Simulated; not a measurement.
# SnSe₂: n-type power factor against doping

SnSe₂, trigonal, space group P3̄m1 (No. 164); a = 3.811 Å and c = 6.136 Å, at 300 K. Bands from the unnamed code (PBE and spin–orbit coupling, 18 × 18 × 8 k-points) were interpolated to a fine mesh. The curves assume rigid bands and one relaxation time τ for all carriers. The run uses the measured cell.

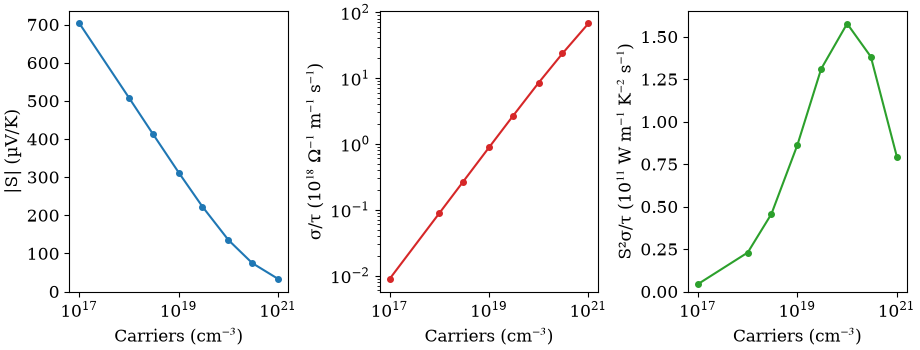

|S| falls with doping while the conductivity rises, so their combination S²σ has a best doping. Of the dopings shown, 10²⁰ cm⁻³ gives the largest S²σ/τ, 1.58 × 10¹¹ W m⁻¹ K⁻² s⁻¹, with |S| = 135 µV/K. To turn this into a power factor one needs τ, which these bands don't give: with τ = 10 fs it would be 16 µW cm⁻¹ K⁻². Whether the crystal can be doped that far is another question.

Values given without a source come from calculations.

Wall times in the study that this comes from, which may hold more runs than are used here (unnamed code, PBE, spin-orbit, SnSe2, 3 atoms, k-mesh 9×9×6, cutoff 420 eV), all on 4 threads of Arm Neoverse V1, shared host:

| run | dense mesh | runs | wall time |
| --- | --- | --- | --- |
| SCF | – | 1 | 17 s |
| SCF, dense-mesh levels and bands, from a saved state | 18×18×8 | 1 | 1.8 min |
| SCF and states at listed k-points, from a saved state | – | 3 | 24 to 96 s each |
